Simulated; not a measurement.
# Which axis? Three views of EuRhGe₃

EuRhGe₃ (space group I4mm, No. 107); a = 4.323 Å and c = 9.908 Å. This is the relaxed structure, by LDA.

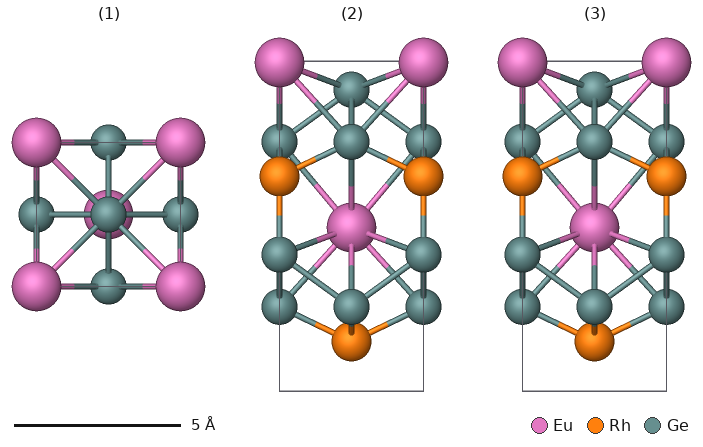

## Questions

1. Which panel looks down c?

## Answers

1. Panel (1). Down c the outline of a tetragonal cell is a square, 4.32 Å on a side. The other two show rectangles of 4.32 by 9.91 Å.

Atoms that lie behind one another merge in such a view: the 23 balls drawn show at 15 places down a, 15 places down b and 9 places down c.

Cost of the run (cell relaxation, LDA, spin-polarised, EuGe3Rh, 10 atoms, k-mesh 8×8×8, cutoff 420 eV): 8.1 min of wall time on 4 threads of Intel Xeon Platinum 8375C at 2.90GHz (Ice Lake), shared host.
